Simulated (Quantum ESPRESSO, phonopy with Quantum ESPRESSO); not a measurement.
# CdS (Hawleyite): linear response and finite displacements, part 2 of 4

Do displaced supercells give the phonons of CdS (Hawleyite) that linear response gives?

Quantum ESPRESSO 7.5; DFT LDA, scalar-relativistic, plane waves, GBRV ultrasoft pseudopotentials.

So far. Step 4 (Relaxation): Little changed from the start: no atom moved by 0.005 Å and no cell edge by 0.1 %. Step 5 (Ground state): The cell stands at -0.021 GPa, close enough for phonons. The relaxed cell has a = 5.762 Å (conventional setting).

### Step 6. Linear response on the mesh

Linear response treats each wavevector in the unit cell, with no supercell; the 2×2×2 mesh fixes the range of the force constants to be had.

ph.in reads:

```
phonons
&inputph
   prefix = 'x'
   outdir = './tmp'
   fildyn = 'x.dyn'
   tr2_ph = 1.0d-18
   epsil = .true.
   ldisp = .true.
   nq1 = 2
   nq2 = 2
   nq3 = 2
/
```

The run is started by

```bash
$ OMP_NUM_THREADS=1 mpirun -n 4 ph.x -nk 4 -in ph.in > ph.out
```

Numbers of over 12 decimals in the logs are rounded to 6 here.

What it wrote:

```text
[banners, grids, parts of the stress and lines that vanish by symmetry left out]
[banner, memory and clock lines left out]
Program PHONON v.7.5

     ./tmp/x.save/

     IMPORTANT: XC functional enforced from input :
     Exchange-correlation= PZ
                           (   1   1   0   0   0   0   0)
     Any further DFT definition will be discarded
     Please, verify this is what you really want

     G-vector sticks info

     Check: negative core charge=   -0.000002

     negative rho (up, down):  2.144E-02 0.000E+00
     Reading collected, re-writing distributed wavefunctions in ./tmp/

     Dynamical matrices for ( 2, 2, 2)  uniform grid of q-points
     (   3 q-points):
       N         xq(1)         xq(2)         xq(3)
       1   0.000000000   0.000000000   0.000000000
       2   0.353553391  -0.353553391   0.353553391
       3   0.000000000  -0.707106781   0.000000000

     Number and degeneracy of irreps per q-point
       N         xq(1)         xq(2)         xq(3)   N irreps
       1   0.000000000   0.000000000   0.000000000       2
        3   3
       2   0.353553391  -0.353553391   0.353553391       4
        1   1   2   2
       3   0.000000000  -0.707106781   0.000000000       4
[...]
Calculation of q =    0.0000000   0.0000000   0.0000000

     phonons

     bravais-lattice index     =            0
     lattice parameter (alat)  =       7.6994  a.u.
     unit-cell volume          =     322.7393 (a.u.)^3
     number of atoms/cell      =            2
     number of atomic types    =            2
     kinetic-energy cut-off    =      40.0000  Ry
     charge density cut-off    =     240.0000  Ry
     convergence threshold     =      1.0E-18
     beta                      =       0.7000
     number of iterations used =            4
     Exchange-correlation= PZ
                           (   1   1   0   0   0   0   0)

     celldm(1)=    7.69938  celldm(2)=    0.00000  celldm(3)=    0.00000
     celldm(4)=    0.00000  celldm(5)=    0.00000  celldm(6)=    0.00000

     crystal axes: (cart. coord. in units of alat)
               a(1) = ( -0.7071  0.0000  0.7071 )
               a(2) = (  0.0000  0.7071  0.7071 )
               a(3) = ( -0.7071  0.7071  0.0000 )

     reciprocal axes: (cart. coord. in units 2 pi/alat)
               b(1) = ( -0.7071 -0.7071  0.7071 )
               b(2) = (  0.7071  0.7071  0.7071 )
               b(3) = ( -0.7071  0.7071 -0.7071 )

     Atoms inside the unit cell:

     Cartesian axes

     site n.  atom      mass           positions (alat units)
        1  Cd    112.4140   tau(    1) = (    0.00000    0.00000    0.00000  )
        2  S      32.0600   tau(    2) = (   -0.35355    0.35355    0.35355  )

     Computing dynamical matrix for
                    q = (   0.0000000   0.0000000   0.0000000 )

     25 Sym.Ops. (with q -> -q+G )

     G cutoff =  360.3817  (  20179 G-vectors)     FFT grid: ( 40, 40, 40)
     G cutoff =  240.2545  (  11017 G-vectors)  smooth grid: ( 32, 32, 32)
     number of k points=    29

     PseudoPot. # 1 for Cd read from file:
     ./pseudo/Cd.upf
     Pseudo is Ultrasoft + core correction, Zval = 12.0

     PseudoPot. # 2 for S  read from file:
     ./pseudo/S.upf
     Pseudo is Ultrasoft + core correction, Zval =  6.0

     Mode symmetry, T_d (-43m)  point group:

     Electric field:
     Dielectric constant
     Born effective charges in two ways

     Atomic displacements:
     There are    2 irreducible representations

     Representation     1      3 modes -  To be done

     Representation     2      3 modes -  To be done

     Alpha used in Ewald sum =   2.4000

     negative rho (up, down):  2.144E-02 0.000E+00

     Electric Fields Calculation

      iter #   1   av.it.:   8.4
      thresh= 1.000E-02 alpha_mix =  0.700 |ddv_scf|^2 =  1.944E-07

      [... iterations left out ...]
      iter #   8   av.it.:  16.7
      thresh= 8.504E-10 alpha_mix =  0.700 |ddv_scf|^2 =  3.711E-19

     End of electric fields calculation

          Dielectric constant in cartesian axis

          (       7.676866540      -0.000000000       0.000000000 )
          (      -0.000000000       7.676866540       0.000000000 )
          (       0.000000000      -0.000000000       7.676866540 )

          Effective charges (d Force / dE) in cartesian axis without acoustic sum rule applied (asr)

           atom    1  Cd    Mean Z*:        2.18226
      Ex  (        2.18226        0.00000       -0.00000 )
      Ey  (        0.00000        2.18226       -0.00000 )
      Ez  (       -0.00000       -0.00000        2.18226 )
           atom    2  S     Mean Z*:       -2.20129
      Ex  (       -2.20129        0.00000        0.00000 )
      Ey  (        0.00000       -2.20129       -0.00000 )
      Ez  (        0.00000       -0.00000       -2.20129 )

          Effective charges Sum: Mean:       -0.01903
             -0.01903        0.00000       -0.00000
              0.00000       -0.01903       -0.00000
             -0.00000       -0.00000       -0.01903

          Effective charges (d Force / dE) in cartesian axis with asr applied:
           atom    1  Cd    Mean Z*:        2.19178
      E*x (        2.19178        0.00000       -0.00000 )
      E*y (        0.00000        2.19178        0.00000 )
      E*z (       -0.00000       -0.00000        2.19178 )
           atom    2  S     Mean Z*:       -2.19178
      E*x (       -2.19178       -0.00000        0.00000 )
      E*y (       -0.00000       -2.19178       -0.00000 )
      E*z (        0.00000        0.00000       -2.19178 )

     Representation #   1 modes #   1   2   3

     Self-consistent Calculation

      iter #   1   av.it.:   7.1
      thresh= 1.000E-02 alpha_mix =  0.700 |ddv_scf|^2 =  1.721E-07

      [... iterations left out ...]
      iter #   8   av.it.:  17.5
      thresh= 4.859E-10 alpha_mix =  0.700 |ddv_scf|^2 =  6.576E-20

     End of self-consistent calculation

     Convergence has been achieved

     Representation #   2 modes #   4   5   6

     Self-consistent Calculation

[...]
[... iterations left out ...]
[...]
End of self-consistent calculation

     Convergence has been achieved

     Number of q in the star =    1
     List of q in the star:
[...]
Dielectric constant in cartesian axis

          (       7.676866540      -0.000000000       0.000000000 )
          (      -0.000000000       7.676866540       0.000000000 )
          (       0.000000000      -0.000000000       7.676866540 )

          Effective charges (d Force / dE) in cartesian axis without acoustic sum rule applied (asr)

           atom    1  Cd    Mean Z*:        2.18226
      Ex  (        2.18226        0.00000       -0.00000 )
      Ey  (        0.00000        2.18226       -0.00000 )
      Ez  (       -0.00000       -0.00000        2.18226 )
           atom    2  S     Mean Z*:       -2.20129
      Ex  (       -2.20129        0.00000        0.00000 )
      Ey  (        0.00000       -2.20129       -0.00000 )
      Ez  (        0.00000       -0.00000       -2.20129 )

          Effective charges Sum: Mean:       -0.01903
             -0.01903        0.00000       -0.00000
              0.00000       -0.01903       -0.00000
             -0.00000       -0.00000       -0.01903

          Effective charges (d Force / dE) in cartesian axis with asr applied:
           atom    1  Cd    Mean Z*:        2.19178
      E*x (        2.19178        0.00000       -0.00000 )
      E*y (        0.00000        2.19178        0.00000 )
      E*z (       -0.00000       -0.00000        2.19178 )
           atom    2  S     Mean Z*:       -2.19178
      E*x (       -2.19178       -0.00000        0.00000 )
      E*y (       -0.00000       -2.19178       -0.00000 )
      E*z (        0.00000        0.00000       -2.19178 )

          Effective charges (d P / du) in cartesian axis

           atom      1Cd
      Px  (        2.18226        0.00000        0.00000 )
      Py  (        0.00000        2.18226       -0.00000 )
      Pz  (       -0.00000       -0.00000        2.18226 )
           atom      2S
      Px  (       -2.20128       -0.00000       -0.00000 )
      Py  (       -0.00000       -2.20128        0.00000 )
      Pz  (       -0.00000        0.00000       -2.20128 )

     Diagonalizing the dynamical matrix

     q = (    0.000000000   0.000000000   0.000000000 )

 **************************************************************************
     freq (    1) =      -0.241877 [THz] =      -8.068164 [cm-1]
     freq (    2) =      -0.241877 [THz] =      -8.068164 [cm-1]
     freq (    3) =      -0.241877 [THz] =      -8.068164 [cm-1]
     freq (    4) =       7.349610 [THz] =     245.156617 [cm-1]
     freq (    5) =       7.349610 [THz] =     245.156617 [cm-1]
     freq (    6) =       7.349610 [THz] =     245.156617 [cm-1]
 **************************************************************************

     Mode symmetry, T_d (-43m)  point group:

     freq (   1-   3) =         -8.1  [cm-1]   --> T_2  G_15 P_4   I+R
     freq (   4-   6) =        245.2  [cm-1]   --> T_2  G_15 P_4   I+R

     Calculation of q =    0.3535534  -0.3535534   0.3535534
     [... set-up and bands at k+q left out ...]

     Mode symmetry, C_3v (3m)   point group:

     Atomic displacements:
     There are    4 irreducible representations

     Representation     1      1 modes -  To be done

     Representation     2      1 modes -  To be done

[...]
Message from routine init_vloc:
     Interpolation table for Vloc re-allocated

     Alpha used in Ewald sum =   2.4000

     negative rho (up, down):  2.144E-02 0.000E+00

     Representation #   1 mode #   1

     Self-consistent Calculation

[...]
[... iterations left out ...]
[...]
End of self-consistent calculation

     Convergence has been achieved

     Representation #   2 mode #   2

     Self-consistent Calculation

[...]
End of self-consistent calculation

     Convergence has been achieved

     Representation #   3 modes #   3   4

[...]
Convergence has been achieved

     Representation #   4 modes #   5   6

[...]
Convergence has been achieved

     Number of q in the star =    4
     List of q in the star:
[...]
Diagonalizing the dynamical matrix

     q = (    0.353553391  -0.353553391   0.353553391 )

 **************************************************************************
     freq (    1) =       1.194510 [THz] =      39.844575 [cm-1]
     freq (    2) =       1.194510 [THz] =      39.844575 [cm-1]
     freq (    3) =       4.142323 [THz] =     138.173025 [cm-1]
     freq (    4) =       7.949058 [THz] =     265.152022 [cm-1]
     freq (    5) =       7.949058 [THz] =     265.152022 [cm-1]
     freq (    6) =       9.236800 [THz] =     308.106474 [cm-1]
 **************************************************************************

     Mode symmetry, C_3v (3m)   point group:

     freq (   1-   2) =         39.8  [cm-1]   --> E    L_3
     freq (   3-   3) =        138.2  [cm-1]   --> A_1  L_1
     freq (   4-   5) =        265.2  [cm-1]   --> E    L_3
     freq (   6-   6) =        308.1  [cm-1]   --> A_1  L_1

     Calculation of q =    0.0000000  -0.7071068   0.0000000
     [... set-up and bands at k+q left out ...]

     Mode symmetry, D_2d (-42m) point group:

     Atomic displacements:
     There are    4 irreducible representations

[...]
Representation     3      2 modes -  To be done

     Representation     4      2 modes -  To be done

     Alpha used in Ewald sum =   2.4000

     negative rho (up, down):  2.144E-02 0.000E+00

     Representation #   1 mode #   1

[...]
Convergence has been achieved

     Representation #   2 mode #   2

[...]
Convergence has been achieved

     Representation #   3 modes #   3   4

     Self-consistent Calculation

[...]
[... iterations left out ...]
[...]
End of self-consistent calculation

     Convergence has been achieved

     Representation #   4 modes #   5   6

     Self-consistent Calculation

      iter #   1   av.it.:   7.4
      thresh= 1.000E-02 alpha_mix =  0.700 |ddv_scf|^2 =  7.897E-06

      [... iterations left out ...]
      iter #   8   av.it.:  16.3
      thresh= 1.129E-09 alpha_mix =  0.700 |ddv_scf|^2 =  3.937E-19

     End of self-consistent calculation

     Convergence has been achieved

     Number of q in the star =    3
     List of q in the star:
[...]
2   0.000000000   0.000000000  -0.707106781
          3  -0.707106781   0.000000000  -0.000000000

     Diagonalizing the dynamical matrix

     q = (    0.000000000  -0.707106781   0.000000000 )

 **************************************************************************
     freq (    1) =       1.550832 [THz] =      51.730199 [cm-1]
     freq (    2) =       1.550832 [THz] =      51.730199 [cm-1]
     freq (    3) =       4.537709 [THz] =     151.361693 [cm-1]
     freq (    4) =       8.618363 [THz] =     287.477644 [cm-1]
     freq (    5) =       8.618363 [THz] =     287.477644 [cm-1]
     freq (    6) =       8.897046 [THz] =     296.773508 [cm-1]
 **************************************************************************

     Mode symmetry, D_2d (-42m) point group:

     freq (   1-   2) =         51.7  [cm-1]   --> E    X_5  W_3
     freq (   3-   3) =        151.4  [cm-1]   --> B_2  X_3  W_2
     freq (   4-   5) =        287.5  [cm-1]   --> E    X_5  W_3
     freq (   6-   6) =        296.8  [cm-1]   --> A_1  X_1  W_1
```

Wall time 3.2 min (4 MPI ranks of Arm Neoverse V2, shared host).

Numbers from this step:

```yaml
miss_of_the_charge_sum_rule: 0.01903 e
largest_acoustic_frequency_at_the_zone_centre_before_the_sum_rule: -8.07 cm⁻¹
highest_optical_zone_centre_mode_no_lo_to_term: 245.2 cm⁻¹
lowest_optical_zone_centre_mode: 245.2 cm⁻¹
mean_high_frequency_dielectric_constant: 7.677
largest_born_charge_in_size_third_of_the_trace: 2.201 e
lowest_mode_on_the_q_mesh_acoustic_ones_at_the_zone_centre_apart: 39.84 cm⁻¹
```

Frequencies (cm⁻¹) at each irreducible wavevector; negative means imaginary. Frequencies by wavevector:

| q (fractions) | star | mode 1 | mode 2 | mode 3 | mode 4 | mode 5 | mode 6 |
| --- | --- | --- | --- | --- | --- | --- | --- |
| 0 0 0 | 1 | -8.07 | -8.07 | -8.07 | 245.2 | 245.2 | 245.2 |
| 0 0 -0.5 | 4 | 39.84 | 39.84 | 138.2 | 265.1 | 265.1 | 308.1 |
| 0 -0.5 -0.5 | 3 | 51.73 | 51.73 | 151.4 | 287.5 | 287.5 | 296.8 |

Born charge (rows field, columns displacement), before the sum rule (e), principal values of the symmetric part by kind of site:

| atom | atoms with these values | low | middle | high | mean |
| --- | --- | --- | --- | --- | --- |
| Cd1 | 1 | 2.18 | 2.18 | 2.18 | 2.18 |
| S2 | 1 | -2.20 | -2.20 | -2.20 | -2.20 |

In full for Cd1:

```
2.18 0.00 0.00
0.00 2.18 0.00
0.00 0.00 2.18
```

High-frequency dielectric tensor:

```
7.68 0.00 0.00
0.00 7.68 0.00
0.00 0.00 7.68
```

The acoustic modes at Γ come out as far as 8.1 cm⁻¹ from zero, where they should vanish, a small numerical error; the Born charges miss their sum rule by 0.019 e, which is good.

### Step 7. Force constants in real space

The dynamical matrices of the mesh are Fourier-transformed to force constants in real space, after the long-range dipole part is taken out.

q2r.in reads:

```
&input
   fildyn = 'x.dyn'
   zasr = 'simple'
   flfrc = 'x.fc'
/
```

The run is started by

```bash
$ q2r.x < q2r.in > q2r.out
```

What it wrote:

```text
[banners, grids, parts of the stress and lines that vanish by symmetry left out]
[banner, memory and clock lines left out]
Program Q2R v.7.5

  reading grid info from file x.dyn0

  reading force constants from file x.dyn1
 macroscopic fields = T
   7.67687  -0.00000   0.00000
  -0.00000   7.67687  -0.00000
[...]
na=            1
[...]
na=            2
[...]
0.00000  -2.20129  -0.00000
   0.00000  -0.00000  -2.20129
  alpha Ewald:    1.501591
  nqs=            1
 q=   0.00000000  0.00000000  0.00000000
  reading force constants from file x.dyn2
  alpha Ewald:    1.501591
  nqs=            4
 q=   0.35355339 -0.35355339  0.35355339
[...]
reading force constants from file x.dyn3
  alpha Ewald:    1.501591
  nqs=            3
[...]
q=   0.00000000  0.00000000 -0.70710678
 q=  -0.70710678  0.00000000 -0.00000000

      q-space grid ok, #points =    8

      fft-check warning: sum of imaginary terms = 7.975076E-10
```

Elapsed: 0.45 s, on 1 thread.

### Step 8. Interpolated phonon bands

From the force constants any wavevector is cheap; points of the mesh come back as solved, but for the sum rule and, in polar crystals, the LO-TO term at Γ; the rest is interpolation.

matdyn.in reads:

```
&input
   asr = 'simple'
   flfrc = 'x.fc'
   flfrq = 'x.freq'
   flvec = 'x.modes'
   q_in_band_form = .true.
   q_in_cryst_coord = .true.
/
8
  0.0000000   0.0000000   0.0000000  12  ! GAMMA
  0.0000000   0.5000000   0.5000000  12  ! X
  0.0000000   0.6250000   0.3750000   1  ! U
 -0.3750000   0.3750000  -0.0000000  12  ! K
  0.0000000   0.0000000   0.0000000  12  ! GAMMA
 -0.0000000   0.5000000   0.0000000  12  ! L
 -0.2500000   0.5000000   0.2500000  12  ! W
  0.0000000   0.5000000   0.5000000   1  ! X
```

The run is started by

```bash
$ matdyn.x -in matdyn.in > matdyn.out
```

What it wrote:

```text
[banner, memory and clock lines left out]
Program MATDYN v.7.5

 mass for atomic type   1 not given; uses mass from file x.fc
 mass for atomic type   2 not given; uses mass from file x.fc
```

Wall time 0.46 s (1 thread).

Numbers from this step:

* lowest frequency on the path: 0 cm⁻¹

Matdyn.x, sum rule simple. The phonon branches at the labelled points (cm⁻¹):

| point | branch 1 | branch 2 | branch 3 | branch 4 | branch 5 | branch 6 |
| --- | --- | --- | --- | --- | --- | --- |
| Γ | 0 | 0 | 0 | 245 | 245 | 293 |
| X | 52 | 52 | 152 | 288 | 288 | 297 |
| U | 50 | 84 | 138 | 281 | 286 | 299 |
| jump to K | 50 | 84 | 138 | 281 | 286 | 299 |
| Γ | 0 | 0 | 0 | 245 | 245 | 293 |
| L | 41 | 41 | 138 | 265 | 265 | 308 |
| W | 64 | 85 | 134 | 282 | 289 | 298 |
| X | 52 | 52 | 152 | 288 | 288 | 297 |

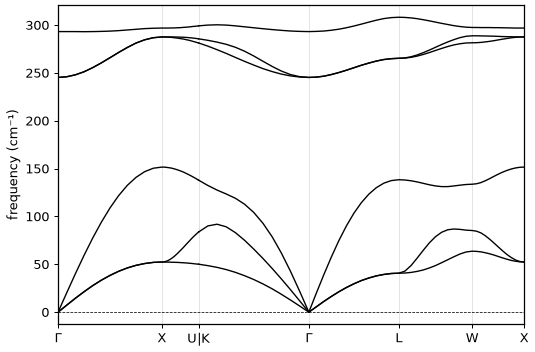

Phonon branches along the path.

All branches are real along the path.

### Step 9. Sums over the zone

Sums over the zone need many more wavevectors than were solved, so the interpolation is sampled on a dense mesh.

matdyn.in reads:

```
&input
   asr = 'simple'
   flfrc = 'x.fc'
   dos = .true.
   fldos = 'x.dos'
   nk1 = 14
   nk2 = 14
   nk3 = 14
   deltaE = 1.0
/
```

The run is started by

```bash
$ matdyn.x -in matdyn.in > matdyn.out
```

What it wrote:

```text
[banner, memory and clock lines left out]
Program MATDYN v.7.5

 mass for atomic type   1 not given; uses mass from file x.fc
 mass for atomic type   2 not given; uses mass from file x.fc
```

The job ended after 2 s (1 thread).

Numbers from this step:

- share of modes beyond 3i cm⁻¹ on the dense interpolated mesh: 0
- zero-point energy per atom: 33.4 meV
- heat capacity at 300 K: 23.03 J/(mol atoms K)
- vibrational entropy at 300 K: 35.96 J/(mol atoms K)

The phonon density of states has structure finer than the step of the table below, so its rows give means over 20 cm⁻¹, whole bins alone (the curve runs from 0 to 308 cm⁻¹). Peaks (cm⁻¹: height): total 52.0: 0.0651, 132.0: 0.0726, 280.0: 0.0825, 300.0: 0.140; Cd 52.0: 0.0558, 86.0: 0.0276, 132.0: 0.0703, 268.0: 0.0111, 300.0: 0.0119; S 280.0: 0.0742, 300.0: 0.129.

Tetrahedra. Table of phonon density of states by wavenumber; means over each step; values in 1/cm⁻¹/cell:

| wavenumber (cm⁻¹) | total | Cd | S |
| --- | --- | --- | --- |
| 20 | 0.00457 | 0.00364 | 9.3e-4 |
| 40 | 0.0386 | 0.0321 | 0.00645 |
| 60 | 0.0354 | 0.0304 | 0.00502 |
| 80 | 0.0244 | 0.0212 | 0.00319 |
| 100 | 0.00469 | 0.00408 | 6.1e-4 |
| 120 | 0.0163 | 0.0152 | 0.00114 |
| 140 | 0.0260 | 0.0253 | 6.8e-4 |
| 160 | 1.5e-4 | 1.4e-4 | 5.0e-7 |
| 180 | 0 | 0 | 0 |
| 200 | 0 | 0 | 0 |
| 220 | 0 | 0 | 0 |
| 240 | 0.00119 | 2.5e-4 | 9.4e-4 |
| 260 | 0.0349 | 0.00619 | 0.0288 |
| 280 | 0.0638 | 0.00742 | 0.0564 |

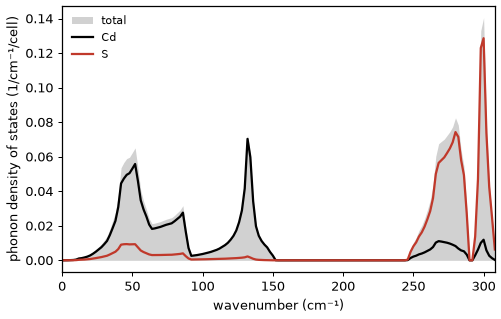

Phonon density of states, plotted against wavenumber.

Harmonic thermodynamic functions per atom, summed over the density of states scaled to three modes an atom; melting is ignored. Thermodynamic functions:

| T (K) | F_vib (meV/atom) | S (J/mol-atom/K) | C_V (J/mol-atom/K) |
| --- | --- | --- | --- |
| 0 | 33.4 | 0 | 0 |
| 50 | 32.15 | 6.452 | 8.594 |
| 100 | 26.7 | 14.39 | 14.78 |
| 200 | 4.89 | 26.98 | 21.05 |
| 300 | -27.98 | 35.96 | 23.03 |
| 400 | -68.89 | 42.71 | 23.83 |
| 500 | -116 | 48.07 | 24.22 |
| 600 | -168.2 | 52.51 | 24.44 |
| 700 | -224.7 | 56.29 | 24.57 |
| 800 | -284.7 | 59.57 | 24.66 |
| 900 | -348 | 62.48 | 24.71 |
| 1000 | -414.1 | 65.09 | 24.76 |

At 300 K the heat capacity has reached 92 % of the Dulong-Petit value.

(Part 2 of 4 ends here.)

[Host names and launcher messages were left out of these logs when they were recorded.]

[Logs are printed without paths, hosts, clocks, repeated set-up lines and the standing remarks that a program may print on its own settings, such as how far it seeks lower states.]

[Hosts, paths, dates, database ids (printed as entryN), source tags and the programs' standing remarks are cut or masked in the printed files.]
